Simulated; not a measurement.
# Charge state +2 of Mg_i (7-fold void) in Li6MgBr8 (Fm-3m)

How does the lattice of Li6MgBr8 (Fm-3m) respond to Mg_i (7-fold void) at charge +2, and which states lie at the filling edge? The model is a cell of 60 host atoms with 1 Mg put in.

Program: an electronic-structure code. Level of theory: plane-wave PAW DFT, PBEsol; relaxation and single points of a defect supercell at fixed charge in a uniform background. Results are calculated unless marked as measured.

## Step 1: Starting point

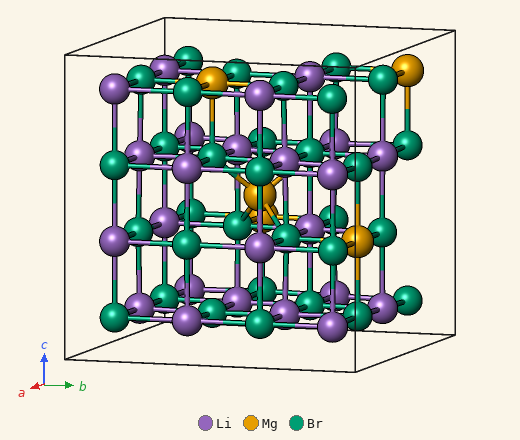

The cell as given, slightly off an axis (lithium purple, magnesium orange, bromine teal).

The cell holds 61 atoms: 24 Li, 5 Mg and 32 Br. Its edges and angles: a = 10.847 Å, b = 10.847 Å, c = 10.847 Å, α = 90.0°, β = 90.0°, γ = 90.0°. It derives from Li6MgBr8 (space group Fm-3m). Nearest the centre at fractional (0.378, 0.622, 0.622): Mg61 at 0.00 Å, Br60 at 2.36 Å, Br52 at 2.36 Å, Br46 at 2.36 Å, Li2 at 2.37 Å, Li18 at 2.37 Å, Li12 at 2.37 Å, Br30 at 2.40 Å. The cell carries charge +2.

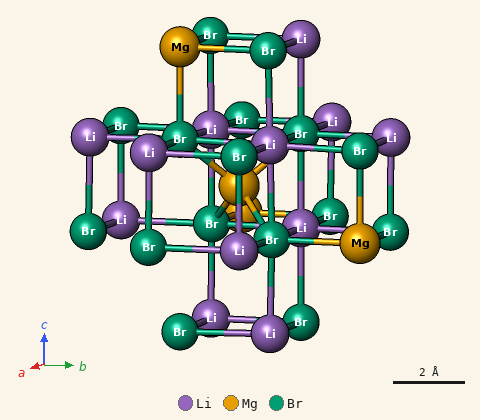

The atoms within 5 Å of the centre.

Known beforehand: the electronic dielectric constant, 3.52, and the static one, 11.03, from a response run on this crystal (DFPT, PBEsol) at that run's own cell.

The cell's shortest repeat is 10.8 Å.

## Step 2: Relaxation, PBEsol

Random displacements of about 0.05 Å break the site symmetry at the start, so that the relaxation can reach a distorted minimum if there is one. Forces are taken at one point at (¼, ¼, ¼). The cell holds 2 electrons fewer than the neutral one, with a uniform background that keeps it neutral on the whole.

qp2.relax/input.yaml

```yaml
crystal:
  lattice:
    - [10.84714592, 0.0, 0.0]
    - [0.0, 10.84714592, 0.0]
    - [0.0, 0.0, 10.84714592]
  atoms:
    - { symbol: Li, position: [0.25, 0.0, 0.25] }
    - { symbol: Li, position: [0.25, 0.5, 0.75] }
    - { symbol: Li, position: [0.75, 0.0, 0.75] }
    - { symbol: Li, position: [0.75, 0.5, 0.25] }
    - { symbol: Li, position: [0.0, 0.25, 0.25] }
    - { symbol: Li, position: [0.0, 0.75, 0.75] }
    - { symbol: Li, position: [0.5, 0.25, 0.75] }
    - { symbol: Li, position: [0.5, 0.75, 0.25] }
    - { symbol: Li, position: [0.0, 0.25, 0.75] }
    - { symbol: Li, position: [0.0, 0.75, 0.25] }
    - { symbol: Li, position: [0.5, 0.25, 0.25] }
    - { symbol: Li, position: [0.5, 0.75, 0.75] }
    - { symbol: Li, position: [0.25, 0.0, 0.75] }
    - { symbol: Li, position: [0.25, 0.5, 0.25] }
    - { symbol: Li, position: [0.75, 0.0, 0.25] }
    - { symbol: Li, position: [0.75, 0.5, 0.75] }
    - { symbol: Li, position: [0.25, 0.25, 0.0] }
    - { symbol: Li, position: [0.25, 0.75, 0.5] }
    - { symbol: Li, position: [0.75, 0.25, 0.5] }
    - { symbol: Li, position: [0.75, 0.75, 0.0] }
    - { symbol: Li, position: [0.25, 0.25, 0.5] }
    - { symbol: Li, position: [0.25, 0.75, 0.0] }
    - { symbol: Li, position: [0.75, 0.25, 0.0] }
    - { symbol: Li, position: [0.75, 0.75, 0.5] }
    - { symbol: Mg, position: [0.0, 0.0, 0.0] }
    - { symbol: Mg, position: [0.0, 0.5, 0.5] }
    - { symbol: Mg, position: [0.5, 0.0, 0.5] }
    - { symbol: Mg, position: [0.5, 0.5, 0.0] }
    - { symbol: Br, position: [0.25, 0.25, 0.25] }
    - { symbol: Br, position: [0.25, 0.75, 0.75] }
    - { symbol: Br, position: [0.75, 0.25, 0.75] }
    - { symbol: Br, position: [0.75, 0.75, 0.25] }
    - { symbol: Br, position: [0.25, 0.25, 0.75] }
    - { symbol: Br, position: [0.25, 0.75, 0.25] }
    - { symbol: Br, position: [0.75, 0.25, 0.25] }
    - { symbol: Br, position: [0.75, 0.75, 0.75] }
    - { symbol: Br, position: [0.0, 0.24494824, 0.0] }
    - { symbol: Br, position: [0.0, 0.74494824, 0.5] }
    - { symbol: Br, position: [0.5, 0.24494824, 0.5] }
    - { symbol: Br, position: [0.5, 0.74494824, 0.0] }
    - { symbol: Br, position: [0.25505176, 0.0, 0.5] }
    - { symbol: Br, position: [0.25505176, 0.5, 0.0] }
    - { symbol: Br, position: [0.75505176, 0.0, 0.0] }
    - { symbol: Br, position: [0.75505176, 0.5, 0.5] }
    - { symbol: Br, position: [0.24494824, 0.0, 0.0] }
    - { symbol: Br, position: [0.24494824, 0.5, 0.5] }
    - { symbol: Br, position: [0.74494824, 0.0, 0.5] }
    - { symbol: Br, position: [0.74494824, 0.5, 0.0] }
    - { symbol: Br, position: [0.0, 0.0, 0.75505176] }
    - { symbol: Br, position: [0.0, 0.5, 0.25505176] }
    - { symbol: Br, position: [0.5, 0.0, 0.25505176] }
    - { symbol: Br, position: [0.5, 0.5, 0.75505176] }
    - { symbol: Br, position: [0.0, 0.0, 0.24494824] }
    - { symbol: Br, position: [0.0, 0.5, 0.74494824] }
    - { symbol: Br, position: [0.5, 0.0, 0.74494824] }
    - { symbol: Br, position: [0.5, 0.5, 0.24494824] }
    - { symbol: Br, position: [0.0, 0.25505176, 0.5] }
    - { symbol: Br, position: [0.0, 0.75505176, 0.0] }
    - { symbol: Br, position: [0.5, 0.25505176, 0.0] }
    - { symbol: Br, position: [0.5, 0.75505176, 0.5] }
  supercell: [1, 1, 1]
  defects:
    - { interstitial: { symbol: Mg, position: [0.377889, 0.622111, 0.622111] } }
total_charge: 2
basis:
  ecutwfc: 420
  xc_grid: 2
hamiltonian:
  xc: pbesol
kpoints:
  mp_grid: { grid: [1, 1, 1], shift: [0.25, 0.25, 0.25] }
scf:
  occupations: { method: fixed }
  max_iter: 100
output:
  forces: true
  charged_corrections: { epsilon: 3.52, static_epsilon: 11.03 }
relax:
  f_tol: 0.02
  max_steps: 80
  random_displacement: { amplitude: 0.05, seed: 5912 }
checkpoint:
  write: "../qp2.relax.run"
  compress: false
  write_wavefunctions: true
  write_every: 100000
```

Launch:

```console
dft run input.yaml --threads 4 --pin off --max-ram 7536MiB --backend cpu --events-out ev --progress --plain --runs-dir out
```

Numbers of over 12 decimals in the logs are rounded to 6 here.

Log:

```text
[... repeated set-up lines and file paths are left out, and long positions are rounded to six places ...]
Engine: dft, aarch64-unknown-linux-gnu
Pseudopotentials: kind: paw
Pseudopotential: Li, paw, valence charge 3, recommended cutoff 420 eV (normal), Li.paw
Pseudopotential: Mg, paw, valence charge 10, recommended cutoff 420 eV (normal), Mg.paw
Pseudopotential: Br, paw, valence charge 7, recommended cutoff 420 eV (normal), Br.paw
Functional definition: PBEsol
  exchange = pbesol_x
  correlation = pbesol_c
Crystal: 61 atoms, lattice volume = 1276.281 Å³
Basis set: ecut = 420 eV, 24885 PW (Γ), exchange–correlation on 150×150×150 points (8 copies of the dense FFT grid, shifted against one another)
Bands: 233, of which v1, the nominal top of the filled ones, is band 172 counted from 1 (171 counted from 0)
Symmetry: 1 space group operations
k-points: 1
Non-local potential: Li, projectors of the file, l = 0: 3, l = 1: 2, l = 2: 1
Non-local potential: Mg, projectors of the file, l = 0: 3, l = 1: 2, l = 2: 1
Non-local potential: Br, projectors of the file, l = 0: 2, l = 1: 2, l = 2: 2
PAW form: soft (Blöchl's): semilocal exchange-correlation on the pseudo side does not see the compensation charge
PAW frozen core: Mg, regenerated for the run's functional, and the local potential with it (the file was generated under x = pbe(κ = 0.804, μ = 0.219515), c = pbe(β = 0.066725))
PAW frozen core: Br, regenerated for the run's functional, and the local potential with it (the file was generated under x = pbe(κ = 0.804, μ = 0.219515), c = pbe(β = 0.066725))
PAW one-centre angular grid: Li, 110 points (default); XC on 64 Gauss nodes
PAW one-centre angular grid: Mg, 110 points (default); XC on 64 Gauss nodes
PAW one-centre angular grid: Br, 110 points (default); XC on 64 Gauss nodes
Initial density: superposition of atomic densities (neutral atoms scaled as one to the charged cell's electrons: chi_scale 0, normalization atom), corrected by the library's trained network
Initial wavefunctions: pseudopotential atomic-orbital guess
Functional: x = pbesol(κ = 0.804, μ = 0.123457), c = pbesol(β = 0.046)
SCF iter   1: F=—  HF=-102099.295754 eV  |F-HF|=—  |Δ(HF+E_count)|=         —  Δρ=4.62e-3  dr2=4.48e-1  ethr=1.77e-3  ⟨swp⟩=7.0  Hψ=756  notcnv=0  defer=57
preconditioner: auto → Resta (q_TF=auto, 2.193 Å⁻¹)  ε∞=2.9  [insulator: Δε(μ)=4.303 eV  Ē_g=12.051 eV  n_scr=250 (ndim 8)  ℏωp=16.6 eV  f_vac=0.006  ε∞_Penn≈2.9]
SCF iter   2: F=—  HF=-102099.161443 eV  |F-HF|=—  |Δ(HF+E_count)|=   1.34e-1  Δρ=2.19e-3  dr2=8.85e-2  ethr=1.30e-4  ⟨swp⟩=3.0  Hψ=386  notcnv=0  defer=59
SCF iter   3: F=—  HF=-102099.131477 eV  |F-HF|=—  |Δ(HF+E_count)|=   3.00e-2  Δρ=4.99e-4  dr2=4.54e-3  ethr=2.57e-5  ⟨swp⟩=3.0  Hψ=351  notcnv=0  defer=59
SCF iter   4: F=—  HF=-102099.129437 eV  |F-HF|=—  |Δ(HF+E_count)|=   2.04e-3  Δρ=1.08e-4  dr2=2.80e-4  ethr=1.32e-6  ⟨swp⟩=3.0  Hψ=408  notcnv=0  defer=59
SCF iter   5: F=—  HF=-102099.129468 eV  |F-HF|=—  |Δ(HF+E_count)|=   3.06e-5  Δρ=3.83e-5  dr2=3.01e-5  ethr=8.13e-8  ⟨swp⟩=3.0  Hψ=321  notcnv=0  defer=59
SCF iter   6: F=-102099.129490 eV  HF=-102099.129488 eV  |F-HF|=1.52e-6  |Δ(HF+E_count)|=   2.06e-5  Δρ=7.57e-6  dr2=1.94e-6  ethr=2.91e-9  ⟨swp⟩=5.0  Hψ=718  notcnv=0
SCF 1 converged in 6 iterations: F = -102099.129490 eV  dr2 = 1.94e-6
  greatest PAW one-centre occupation: 1.000 electrons in one spin orbital (limit 2), on the Mg atom at site 60 (counted from 0), in its partial waves of l = 0
relax step   1: F+E_penalty+E_count = -102099.12948967 eV  Δ(F+E_penalty+E_count) = +0.000e0 eV  max|allowed force component| = 1.345e0 eV/Å  Δτ_max = 0.0000 Å  (6 SCF iters, dr2 threshold 1.00e-5 eV, accepted)
[... the SCF cycles and remarks between the steps are left out from here to the last step ...]
relax step   2: F+E_penalty+E_count = -102100.84995547 eV  Δ(F+E_penalty+E_count) = -1.720e0 eV  max|allowed force component| = 7.622e-1 eV/Å  Δτ_max = 0.1970 Å  (5 SCF iters, dr2 threshold 1.00e-4 eV, accepted)
relax step   3: F+E_penalty+E_count = -102101.52235859 eV  Δ(F+E_penalty+E_count) = -6.724e-1 eV  max|allowed force component| = 3.776e-1 eV/Å  Δτ_max = 0.1949 Å  (5 SCF iters, dr2 threshold 3.63e-5 eV, accepted)
relax step   4: F+E_penalty+E_count = -102101.82955984 eV  Δ(F+E_penalty+E_count) = -3.072e-1 eV  max|allowed force component| = 1.784e-1 eV/Å  Δτ_max = 0.1941 Å  (5 SCF iters, dr2 threshold 3.50e-5 eV, accepted)
relax step   5: F+E_penalty+E_count = -102101.91177699 eV  Δ(F+E_penalty+E_count) = -8.222e-2 eV  max|allowed force component| = 8.478e-2 eV/Å  Δτ_max = 0.2000 Å  (6 SCF iters, dr2 threshold 7.11e-6 eV, accepted)
relax step   6: F+E_penalty+E_count = -102101.93513043 eV  Δ(F+E_penalty+E_count) = -2.335e-2 eV  max|allowed force component| = 5.915e-2 eV/Å  Δτ_max = 0.2000 Å  (6 SCF iters, dr2 threshold 1.60e-6 eV, accepted)
relax step   7: F+E_penalty+E_count = -102101.89377879 eV  Δ(F+E_penalty+E_count) = +4.135e-2 eV  max|allowed force component| = 4.549e-1 eV/Å  Δτ_max = 0.2000 Å  (7 SCF iters, dr2 threshold 7.90e-7 eV, rejected (line search))
relax step   8: F+E_penalty+E_count = -102101.94827704 eV  Δ(F+E_penalty+E_count) = -1.315e-2 eV  max|allowed force component| = 2.064e-2 eV/Å  Δτ_max = 0.0977 Å  (7 SCF iters, accepted)
relax step   9: F+E_penalty+E_count = -102101.95779118 eV  Δ(F+E_penalty+E_count) = -9.514e-3 eV  max|allowed force component| = 5.684e-2 eV/Å  Δτ_max = 0.1000 Å  (7 SCF iters, accepted)
relax step  10: F+E_penalty+E_count = -102101.97940812 eV  Δ(F+E_penalty+E_count) = -2.162e-2 eV  max|allowed force component| = 1.251e-1 eV/Å  Δτ_max = 0.1462 Å  (7 SCF iters, accepted)
relax step  11: F+E_penalty+E_count = -102102.04116016 eV  Δ(F+E_penalty+E_count) = -6.175e-2 eV  max|allowed force component| = 2.352e-1 eV/Å  Δτ_max = 0.1949 Å  (5 SCF iters, dr2 threshold 1.56e-5 eV, accepted)
relax step  12: F+E_penalty+E_count = -102102.16383258 eV  Δ(F+E_penalty+E_count) = -1.227e-1 eV  max|allowed force component| = 3.234e-1 eV/Å  Δτ_max = 0.1953 Å  (5 SCF iters, dr2 threshold 5.53e-5 eV, accepted)
relax step  13: F+E_penalty+E_count = -102102.33348683 eV  Δ(F+E_penalty+E_count) = -1.697e-1 eV  max|allowed force component| = 3.276e-1 eV/Å  Δτ_max = 0.1959 Å  (5 SCF iters, dr2 threshold 1.00e-4 eV, accepted)
relax step  14: F+E_penalty+E_count = -102102.51551183 eV  Δ(F+E_penalty+E_count) = -1.820e-1 eV  max|allowed force component| = 2.460e-1 eV/Å  Δτ_max = 0.1971 Å  (5 SCF iters, dr2 threshold 1.00e-4 eV, accepted)
relax step  15: F+E_penalty+E_count = -102102.70835548 eV  Δ(F+E_penalty+E_count) = -1.928e-1 eV  max|allowed force component| = 1.595e-1 eV/Å  Δτ_max = 0.1906 Å  (5 SCF iters, dr2 threshold 3.41e-5 eV, accepted)
relax step  16: F+E_penalty+E_count = -102102.81385893 eV  Δ(F+E_penalty+E_count) = -1.055e-1 eV  max|allowed force component| = 1.207e-2 eV/Å  Δτ_max = 0.1882 Å  (5 SCF iters, dr2 threshold 1.07e-5 eV, accepted)
relax step  17: F+E_penalty+E_count = -102102.81385996 eV  Δ(F+E_penalty+E_count) = -1.035e-6 eV  max|allowed force component| = 1.214e-2 eV/Å  Δτ_max = 0.0000 Å  (4 SCF iters, accepted)
relax step  18: F+E_penalty+E_count = -102102.81538623 eV  Δ(F+E_penalty+E_count) = -1.526e-3 eV  max|allowed force component| = 2.786e-2 eV/Å  Δτ_max = 0.0217 Å  (5 SCF iters, accepted)
relax step  19: F+E_penalty+E_count = -102102.81578878 eV  Δ(F+E_penalty+E_count) = -4.026e-4 eV  max|allowed force component| = 8.432e-3 eV/Å  Δτ_max = 0.0073 Å  (4 SCF iters, dr2 threshold 7.76e-7 eV, accepted)
iter 1 solved again at ethr=1.27e-10 eV; its pass at ethr=3.10e-3 eV (dr2=4.37e-7 eV) is discarded
SCF iter   1: F=—  HF=-102102.816011 eV  |F-HF|=—  |Δ(HF+E_count)|=         —  Δρ=6.48e-6  dr2=4.79e-7  ethr=1.27e-10  ⟨swp⟩=3.0  Hψ=662  notcnv=0  defer=55
SCF iter   2: F=—  HF=-102102.815789 eV  |F-HF|=—  |Δ(HF+E_count)|=   2.22e-4  Δρ=2.89e-6  dr2=1.33e-7  ethr=1.27e-10  ⟨swp⟩=3.0  Hψ=452  notcnv=0  defer=55
SCF iter   3: F=-102102.815789 eV  HF=-102102.815789 eV  |F-HF|=1.90e-8  |Δ(HF+E_count)|=   2.90e-8  Δρ=1.88e-6  dr2=5.15e-8  ethr=2.91e-11  ⟨swp⟩=4.0  Hψ=615  notcnv=0
SCF 20 converged in 3 iterations: F = -102102.815789 eV  dr2 = 5.15e-8
relax step  20: F+E_penalty+E_count = -102102.81578879 eV  Δ(F+E_penalty+E_count) = -3.944e-9 eV  max|allowed force component| = 8.439e-3 eV/Å  Δτ_max = 0.0000 Å  (3 SCF iters, accepted)
NSCF: frozen V_eff on 1 k-points
the band table was solved once a step of the walk had ended and its energy, with any forces and stress, was formed, with the checks that follow a solve (1287 applications of the Hamiltonian). They found nothing against the state; [...]
SCF converged after 3 iterations
Free energy (F): -102102.815789 eV
Harris-Foulkes:  -102102.815789 eV  (|F-HF|=1.90e-8)
Internal energy: -102102.815789 eV  (E = F + TS)
E sigma→0 (E₀):  -102102.815789 eV
Fermi energy:    2.531256 eV
--- Per-component energies (eV) ---
  E_band       = -4309.375895
  E_kinetic    = 5177.649027
  E_local      = -18861.142328  (includes V_loc(G=0)·N_el)
  E_nonlocal   = 1941.925235
  E_hartree    = 6038.448741
  E_xc         = -8776.642503
  E_vxc        = -3851.968053  (∫ρ·V_xc dr)
  E_paw        = -72369.155407  (= ΣΔE_a)
  E_vpaw       = -792.733987  (= ΣTr[D̂ρ^β])
  E_aug_tail   = 0.000408  (compensation charges beyond the density's cutoff)
  E_ewald      = -15257.145924
  E_core_change = 3.246962  (= ΣΔE_core)
  E_smearing   = -0.000000  (= −TS)
  E_closure    = 0.000000  (closes the sum)
  E_deformation_potential = 21.907692  (in the stress; not in F)
  Σ components = -102102.815789   (vs F -102102.815789, Δ=0.00e0)
--- Forces (eV/Å), atoms counted from 1 ---
  atom   1  Li     0.00041465     0.00033247     0.00002419
  atom   2  Li     0.00006507     0.00006009     0.00165410
  [... 9 atoms left out ...]
  atom  12  Li    -0.00001815     0.00055588     0.00175753
  [... 3 atoms left out ...]
  atom  16  Li     0.00066200    -0.00026212     0.00196878
  [... 1 atom left out ...]
  atom  18  Li    -0.00022822     0.00063168     0.00014263
  [... 5 atoms left out ...]
  atom  24  Li     0.00079948     0.00113210    -0.00021755
  [... 5 atoms left out ...]
  atom  30  Br    -0.00067947     0.00031523    -0.00075345
  [... 15 atoms left out ...]
  atom  46  Br     0.00029474    -0.00015318    -0.00013167
  [... 5 atoms left out ...]
  atom  52  Br     0.00027397    -0.00002119    -0.00843897
  [... 7 atoms left out ...]
  atom  60  Br     0.00003833    -0.00378301     0.00000263
  atom  61  Mg     0.00075970    -0.00104141    -0.00093929
  max |Σ_I F_I| component: 1.82e-5 eV/Å
--- Charged-cell corrections in eV (Makov–Payne, q = +2.000 e, ε = 11.030) ---
  F (periodic)     = -102102.815789  (uncorrected; the corrections below are reported, never added to it)
  E_corr1          = +0.682961  (monopole, q²α_M/2εL)
  F Makov-Payne    = -102102.132828  (F + E_corr1; no measured alignment; for a localised charge, not one spread in a band: unchecked)
  no potential alignment in this run, which stands beside a crystal: run the host's input off dft write-host-input, and read the two finished runs by dft place-levels (neither reads a slab, a wire or a sheet, whose cell leaves a vacuum)
--- Band table (eV) ---
  k-point 0: bands = ["-72.0441", "-71.4425", "-71.4414", "-71.4392", [... 225 left out ...] "11.2070", "11.2204", "11.2207", "11.3165"]
--- Relaxed structure (20 steps of the walk, 19 accepted, 0 SCFs on fresh bases) ---
  F+E_penalty+E_count = -102102.81578879 eV   max|allowed force component| = 8.439e-3 eV/Å
  atoms:
    - { symbol: Li, position: [0.244927, 0.001431, 0.248456] }
    - { symbol: Li, position: [0.238932, 0.501575, 0.760890] }
    [... 9 atoms left out ...]
    - { symbol: Li, position: [0.498412, 0.761235, 0.761291] }
    [... 3 atoms left out ...]
    - { symbol: Li, position: [0.757732, 0.501862, 0.761267] }
    [... 1 atom left out ...]
    - { symbol: Li, position: [0.238936, 0.760836, 0.501664] }
    [... 5 atoms left out ...]
    - { symbol: Li, position: [0.757741, 0.761210, 0.501938] }
    [... 5 atoms left out ...]
    - { symbol: Br, position: [0.250116, 0.749840, 0.749949] }
    [... 15 atoms left out ...]
    - { symbol: Br, position: [0.253703, 0.501615, 0.501698] }
    [... 5 atoms left out ...]
    - { symbol: Br, position: [0.498167, 0.501660, 0.746349] }
    [... 7 atoms left out ...]
    - { symbol: Br, position: [0.498171, 0.746160, 0.501740] }
    - { symbol: Mg, position: [0.498135, 0.501658, 0.501744] }
```

Elapsed: 3.4 min, on 4 threads of Arm Neoverse V1, shared host; peak memory 1.8 GiB; 13 min of CPU time.

Relaxation path:

| step | energy less that of the first step (eV) | largest force component (eV/Å) |
| --- | --- | --- |
| 1 | 0.0000 | 1.3449 |
| 2 | -1.7205 | 0.7622 |
| 3 | -2.3929 | 0.3776 |
| 4 | -2.7001 | 0.1784 |
| 5 | -2.7823 | 0.0848 |
| 6 | -2.8056 | 0.0591 |
| 7 | -2.7643 | 0.4549 |
| 8 | -2.8188 | 0.0206 |
| 9 | -2.8283 | 0.0568 |
| 10 | -2.8499 | 0.1251 |
| 11 | -2.9117 | 0.2352 |
| 12 | -3.0343 | 0.3234 |
| 13 | -3.2040 | 0.3276 |
| 14 | -3.3860 | 0.2460 |
| 15 | -3.5789 | 0.1595 |
| 16 | -3.6844 | 0.0121 |
| 17 | -3.6844 | 0.0121 |
| 18 | -3.6859 | 0.0279 |
| 19 | -3.6863 | 0.0084 |
| 20 | -3.6863 | 0.0084 |

Relaxation step 7 was tried and not accepted.

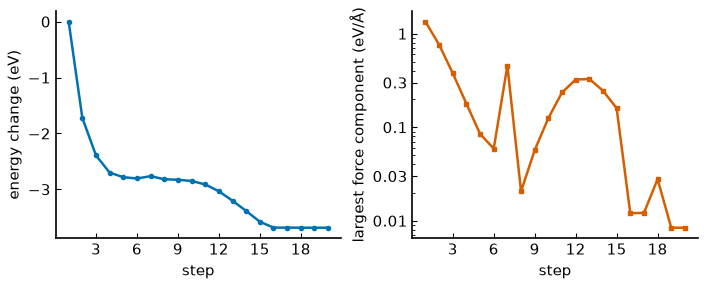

Energy and largest force along the relaxation.

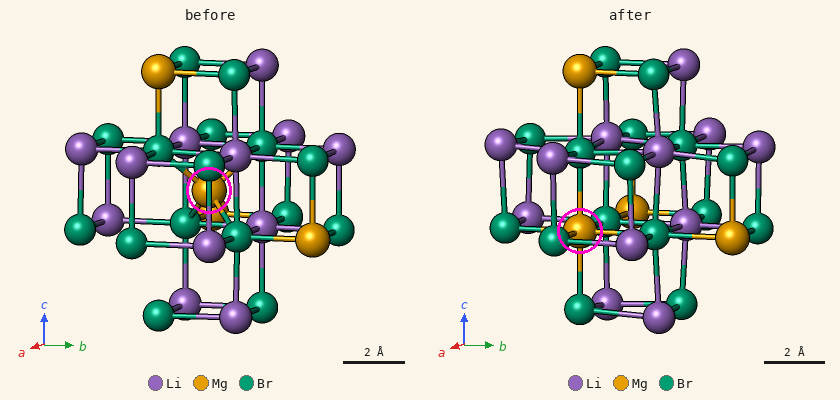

Before and after: the atoms that start within 5 Å of the centre. Mg61, which moves most, is ringed if it is among them.

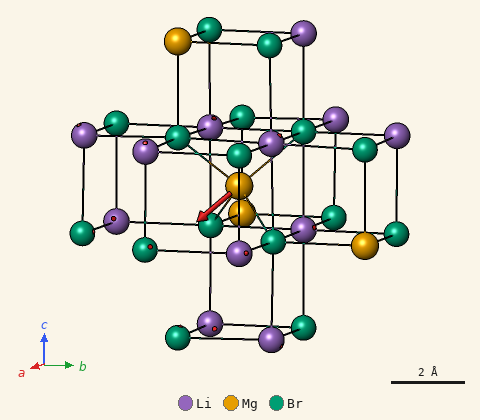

Displacements in the relaxation from the typed sites near the centre, scaled, the mean shift taken out; the longest in the cell stands for 2.26 Å.

The atoms that moved most (Å, from the sites as typed, ahead of the random displacement, the mean shift of all atoms taken out):

| atom | dx | dy | dz | length |
| --- | --- | --- | --- | --- |
| Mg61 | 1.303 | -1.302 | -1.302 | 2.256 |
| Li12 | -0.019 | 0.126 | 0.126 | 0.179 |
| Li18 | -0.122 | 0.122 | 0.021 | 0.173 |
| Li2 | -0.122 | 0.021 | 0.121 | 0.173 |
| Li24 | 0.082 | 0.126 | 0.024 | 0.152 |
| Li16 | 0.082 | 0.024 | 0.125 | 0.152 |
| Li21 | -0.126 | -0.082 | 0.019 | 0.151 |
| Li14 | -0.126 | 0.019 | -0.082 | 0.151 |

The largest force component ends at 0.0084 eV/Å, within the tolerance of 0.02 eV/Å. The energy fell by 3.69 eV, counted from the randomly displaced start.

Neighbours of Mg61 at the end:

| atom | distance (Å) |
| --- | --- |
| Br46 | 2.651 |
| Br44 | 2.652 |
| Br60 | 2.652 |
| Br39 | 2.652 |
| Br52 | 2.653 |
| Br56 | 2.654 |
| Li8 | 3.975 |
| Li7 | 3.975 |
| Li4 | 3.976 |
| Li2 | 3.976 |
| Li19 | 3.976 |
| Li18 | 3.976 |
| Li16 | 3.982 |
| Li14 | 3.982 |
| Li12 | 3.982 |
| Li24 | 3.982 |

(Part 1 of 2 ends here.)

[Logs are printed without paths, hosts, clocks, repeated set-up lines and the standing remarks that a program may print on its own settings, such as how far it seeks lower states.]

[Hosts, paths, dates, database ids (printed as entryN), source tags and the programs' standing remarks are cut or masked in the printed files.]

[A defect's name tells the site on which it was built; relaxed atoms can leave that site.]

[For some hosts the program warned that the k-mesh of the response run may be too coarse for force constants and the static dielectric constant; such warnings are not shown here.]
